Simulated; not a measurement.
# The interstitial B_i (void) in SiO2 (P3_121) at charge −1, part 2 of 2

Aim: the structure, spin and electronic states of B_i (void) in SiO2 (P3_121) with charge −1. The model is a cell of 72 host atoms with 1 B put in.

Plane-wave PAW DFT, r2SCAN; relaxation and single points of a defect supercell at fixed charge in a uniform background.

So far: The starting structure; Geometry, r2SCAN.

## Step 2: Geometry, r2SCAN (continued)

Level of this step: plane-wave PAW DFT, r2SCAN; relaxation of all atoms of a defect supercell at fixed charge in a uniform background; PAW set soft_1.

Step by step:

```csv
step,energy less that of the first step (eV),largest force component (eV/Å)
1,0.0000,4.8488
2,-2.8731,4.3933
3,-6.2299,2.4555
4,-7.5037,0.8988
5,-7.6002,0.9421
6,-7.7535,0.2165
7,-7.7653,0.1063
8,-7.7751,0.0923
9,-7.7801,0.1119
10,-7.7851,0.0744
11,-7.8137,0.3121
12,-7.7041,1.4574
13,-7.8693,0.3271
14,-7.8700,0.5036
15,-7.8915,0.2036
16,-7.8402,0.7525
17,-7.8994,0.1311
18,-7.9018,0.0718
19,-7.9021,0.1298
20,-7.9034,0.0298
21,-7.9035,0.0139
```

Relaxation steps 12, 16 were tried and not accepted.

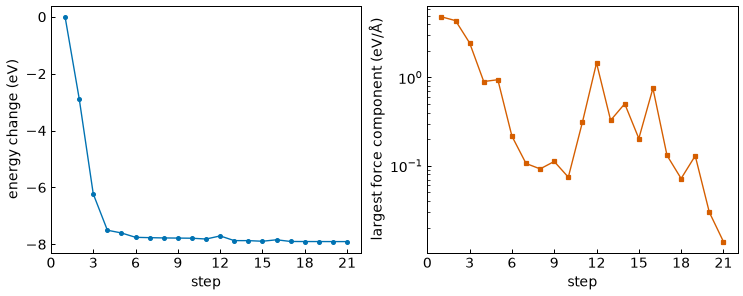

Energy and largest force along the relaxation.

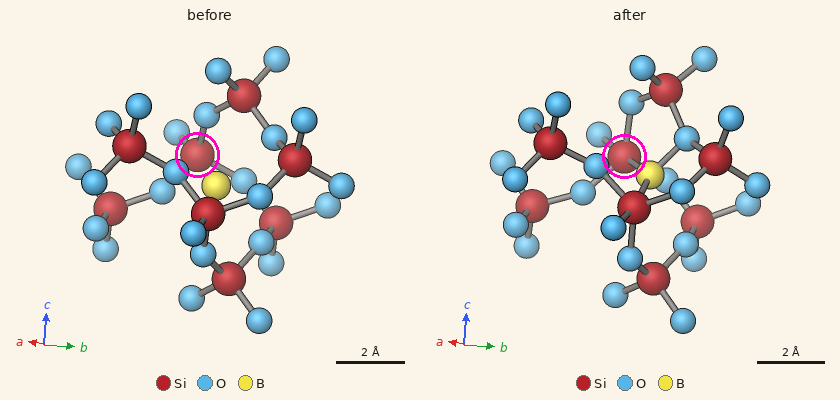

Before and after: the atoms that start within 5 Å of the centre. Si39, which moves most, is ringed if it is among them.

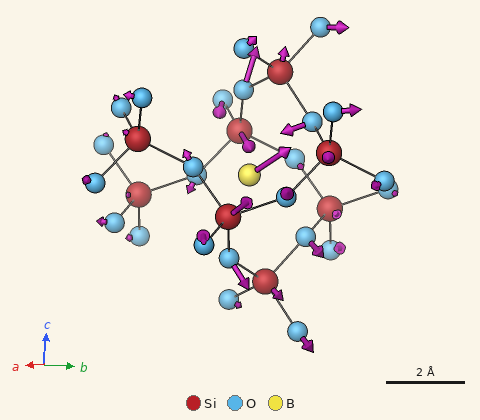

Displacements in the relaxation from the typed sites near the centre, exaggerated, the mean shift taken out; the longest in the cell stands for 0.50 Å.

The atoms that moved most (Å, from the sites as typed, ahead of the random displacement, the mean shift of all atoms taken out):

```csv
atom,dx,dy,dz,length
Si39,0.349,0.340,-0.107,0.499
B73,0.001,0.391,0.275,0.478
Si1,-0.388,-0.032,0.122,0.408
O44,-0.125,0.022,0.358,0.380
O60,0.282,0.143,-0.114,0.336
O5,0.269,0.174,0.068,0.328
O18,-0.251,-0.173,0.070,0.313
O13,-0.039,0.182,-0.234,0.299
```

The largest force component ends at 0.0139 eV/Å, within the tolerance of 0.02 eV/Å. The energy fell by 7.90 eV, counted from the randomly displaced start.

Neighbours of B73 at the end:

```csv
atom,distance (Å)
O6,1.600
Si1,2.093
Si39,2.146
O7,2.399
O54,2.550
Si2,2.612
O44,2.657
Si21,2.693
O59,2.704
```

Among the atoms that came to bonding distance: O6–B73 1.60 Å (from 2.26).

## Step 3: Single point

Defect states can disperse in a cell of this size, so the energy is taken again at a 2×2×2 shifted mesh, on the relaxed structure. This run also reports how far each state near the gap is spread.

The sampling is now a 2×2×2 shifted mesh.

The input, qm1.point/input.yaml:

```yaml
crystal:
  checkpoint: "../qm1.relax.run"
  host: checkpoint
total_charge: -1
basis:
  ecutwfc: 500
  xc_grid: 2
hamiltonian:
  xc: r2scan
  pseudopotentials: { kind: paw, paw: { folder: soft_1 } }
kpoints:
  mp_grid: { grid: [2, 2, 2], shift: [0.5, 0.5, 0.5] }
scf:
  occupations: { method: fermi_dirac, width: 0.01 }
  max_iter: 80
output:
  forces: true
  eigenvalues: true
  charged_corrections:
    epsilon: [2.49, 2.49, 2.52]
    static_epsilon: [4.64, 4.64, 4.86]
    defect_position: [1.0, 0.173454, 0.083333]
  eigenstates: { localisation: true }
  populations: true
  band_densities: [{ bands: [v1, v1] }, { bands: [c1, c1] }]
  write_density: true
  write_potential: true
  volumetric_format: npy
checkpoint:
  read: "../qm1.relax.run"
  write: "../qm1.point.run"
  compress: false
  write_wavefunctions: false
  write_every: 100000
```

Started as:

```bash
$ dft run input.yaml --threads 4 --pin off --max-ram 15073MiB --backend cpu --events-out ev --progress --plain --runs-dir out
```

Numbers of over 12 decimals in the logs are rounded to 6 here.

Log:

```text
[...]
crystal.checkpoint: the structure is that of <dir>, a `relax` run, at its step 21: its result, under r2scan at a charge of -1 e; 73 atoms read, 0 with a starting moment; crystal.structure_sha256 for this input is
[...]
Crystal: 73 atoms, lattice volume = 908.797 Å³
Basis set: ecut = 500 eV, 23025 PW (Γ), exchange–correlation on 144×144×160 points (8 copies of the dense FFT grid, shifted against one another)
Bands: 267, of which v1, the nominal top of the filled ones, is band 194 counted from 1 (193 counted from 0)
Symmetry: 1 space group operations
[...]
k-points: 4 of 8 (time reversal used)
[...]
SCF iter   4: F=-42865.976211 eV  HF=-42865.976211 eV  |F-HF|=1.37e-8  |Δ(HF+E_count)|=   6.67e-8  Δρ=2.81e-6  dr2=8.10e-8  dr2_τ=3.50e-9  ethr=2.58e-11  ⟨swp⟩=12.8  Hψ=8721  notcnv=0
SCF 1 converged in 4 iterations: F = -42865.976211 eV  dr2 = 8.10e-8
[...]
SCF converged after 4 iterations
Free energy (F): -42865.976211 eV
[...]
Internal energy: -42865.976211 eV  (E = F + TS)
E sigma→0 (E₀):  -42865.976211 eV
Fermi energy:    7.010380 eV
[...]
--- Forces (eV/Å), atoms counted from 1 ---
  atom   1  Si     0.00324140    -0.00105791    -0.00522704
  atom   2  Si    -0.01091148    -0.01138001    -0.00212398
  [... 3 atoms left out ...]
  atom   6  O     -0.00358537     0.00375431    -0.01048146
  atom   7  O     -0.00476853    -0.00493030    -0.00350815
  [... 5 atoms left out ...]
  atom  13  O      0.00001550    -0.00554293     0.00905420
  [... 25 atoms left out ...]
  atom  39  Si    -0.00672545     0.01356764    -0.00117954
  [... 3 atoms left out ...]
  atom  43  O     -0.00868202     0.00116435    -0.00674720
  atom  44  O      0.01341547     0.00879074     0.02623808
  [... 9 atoms left out ...]
  atom  54  O     -0.00124280    -0.00075465     0.00211902
  [... 4 atoms left out ...]
  atom  59  O      0.00550876     0.00266037    -0.00301436
  [... 13 atoms left out ...]
  atom  73  B      0.00934963     0.00131812    -0.00016927
  max |Σ_I F_I| component: 1.92e-3 eV/Å
[...]
F Makov-Payne    = n/a  (the rows are of the electrons' constant alone; dft place-levels tells what screens the charge)
[...]
--- Band table (eV) ---
[...]
[... further k-points left out ...]
--- Löwdin populations: 73 sites ---
  site symbol       q [e]
     0     Si      2.4595
     1     Si      2.2233
  [... 3 atoms left out ...]
     5      O      6.5987
     6      O      6.7811
  [... 5 atoms left out ...]
    12      O      6.7913
  [... 25 atoms left out ...]
    38     Si      2.4585
  [... 3 atoms left out ...]
    42      O      6.7906
    43      O      6.7818
  [... 9 atoms left out ...]
    53      O      6.7757
  [... 4 atoms left out ...]
    58      O      6.7930
  [... 13 atoms left out ...]
    72      B      3.2396
  spilling = 0.013604 (of n_electrons = 388.000000)
--- Band densities, each state counted as filled ---
  window                                       electrons  max residual (eV)  cut levels
  bands: [v1, v1]                               2.000000             1.5e-9           0
  bands: [c1, c1]                               2.000000             1.2e-4           0
```

The job ended after 1.9 min (4 threads of Arm Neoverse V2, shared host; peak memory 5.5 GiB).

Reading the cycles: dr2 is the Hartree energy of the density residual (eV), the measure of convergence; HF is the Harris–Foulkes estimate of the energy, which meets the free energy F at convergence.

Under r2SCAN at a 2×2×2 shifted mesh the largest force component on this structure is 0.03 eV/Å.

From eigenstates.tsv, first k-point; energies on the run's zero. The participation number counts the atoms that a state is spread over, of 73; bands count from 0.

```csv
spin,band,energy (eV),occupation,participation,largest share on,share
both,188,2.511,2.00,5.0,O60,0.40
both,189,2.524,2.00,5.3,O18,0.38
both,190,2.720,2.00,3.2,O18,0.54
both,191,2.759,2.00,3.1,O60,0.54
both,192,3.703,2.00,5.6,B73,0.38
both,193,5.411,2.00,4.8,B73,0.41
both,194,8.614,0.00,3.1,B73,0.55
both,195,9.480,0.00,55.8,O6,0.04
both,196,10.188,0.00,38.2,O6,0.06
both,197,10.293,0.00,49.7,O9,0.05
both,198,10.475,0.00,54.7,O31,0.03
```

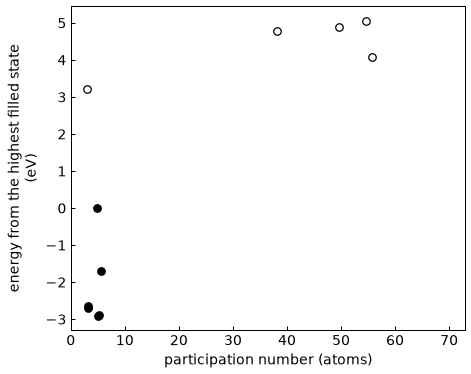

States next to the filling edge at the first k-point: energy against spread. Filled marks are occupied, open marks empty.

Under r2SCAN at the first k-point of a 2×2×2 shifted mesh, the highest filled state is spread over 5 of 73 atoms, and the lowest empty one, 3.20 eV above it, is spread over 3 of 73 atoms.

Löwdin populations of the atoms near the centre, and their excess over far atoms of the same element, which can also hold differences between inequivalent host sites (the log counts sites from 0):

```csv
atom,distance from the centre (Å),electrons,excess
B73,0.48,3.240,-
Si39,1.98,2.459,0.249
O6,2.07,6.599,-0.197
Si1,2.08,2.460,0.250
O59,2.28,6.793,-0.003
O7,2.33,6.781,-0.015
O54,2.49,6.776,-0.020
O13,2.61,6.791,-0.004
```

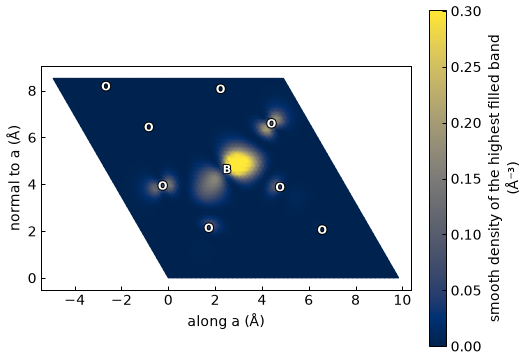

Smooth density of the highest filled band in the ab plane at fractional z = 0.083, through the centre, with atoms of O and B within 0.45 Å of it.

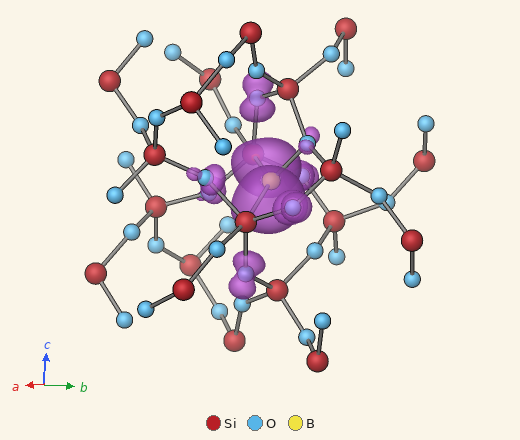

Surface of smooth density of the highest filled band = 0.045 Å⁻³, which holds about 70 % of the integral of its size. Atoms within 5.5 Å of the centre are drawn.

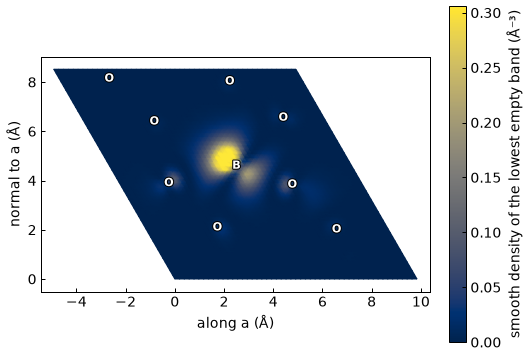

Smooth density of the lowest empty band in the ab plane at fractional z = 0.083, through the centre, with atoms of O and B within 0.45 Å of it.

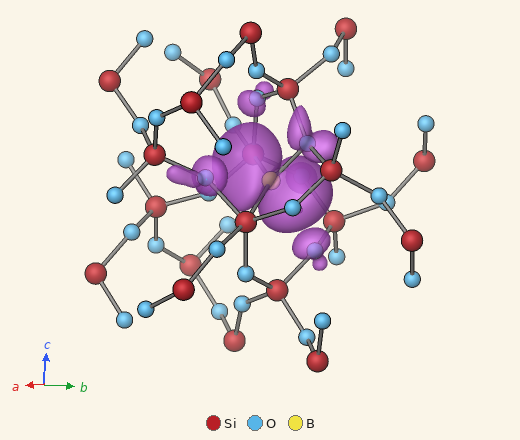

Surface of smooth density of the lowest empty band = 0.028 Å⁻³, which holds about 70 % of the integral of its size. Atoms within 5.5 Å of the centre are drawn.

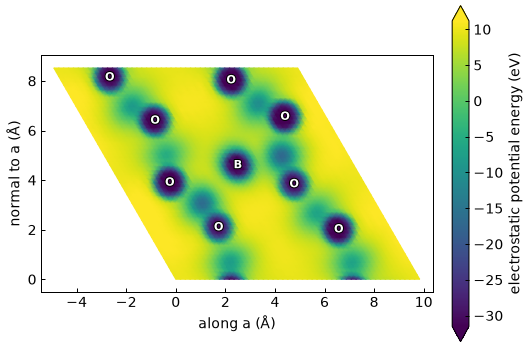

Electrostatic potential energy in the ab plane at fractional z = 0.083, through the centre, with atoms of O and B within 0.45 Å of it. With pseudopotentials it is smooth inside the atoms' cores, unlike the true potential.

## Step 4: Results

| Item | Value |
| --- | --- |
| charge | −1 |
| total moment | none, the run has no spin polarisation |
| energy gained in the first finished relaxation of this state as set up | 7.90 eV, from the start as set up |
| largest displacement from the places given at the start | 0.50 Å |
| neighbours of B73 | O 1.60, Si 2.09, Si 2.15, O 2.40, O 2.55, Si 2.61, O 2.66 Å |
| highest filled state at the first k-point | spread over 5 of 73 atoms |
| lowest empty state at the first k-point | 3.20 eV above it, spread over 3 of 73 atoms |

**Reading.** At charge −1 the cell relaxes by 7.90 eV from its start (a figure that depends in part on that start) in its first finished relaxation; after the last one (r2SCAN) atoms stand up to 0.50 Å from the places given at the start; at the first k-point the highest filled state is spread over 5 of 73 atoms and the lowest empty one lies 3.20 eV above it. The energy fell by 7.903 eV from the randomly displaced start; against the sites as typed, Si39 ends farthest off, by 0.50 Å, once the mean shift is taken out. What this leaves open: r2SCAN makes the gap too small and tends to spread out bound carriers.

[Logs are printed without paths, hosts, clocks, repeated set-up lines and the standing remarks that a program may print on its own settings, such as how far it seeks lower states.]

[Hosts, paths, dates, database ids (printed as entryN), source tags and the programs' standing remarks are cut or masked in the printed files.]

[A defect's name tells the site on which it was built; relaxed atoms can leave that site.]

[For some hosts the program warned that the k-mesh of the response run may be too coarse for force constants and the static dielectric constant; such warnings are not shown here.]
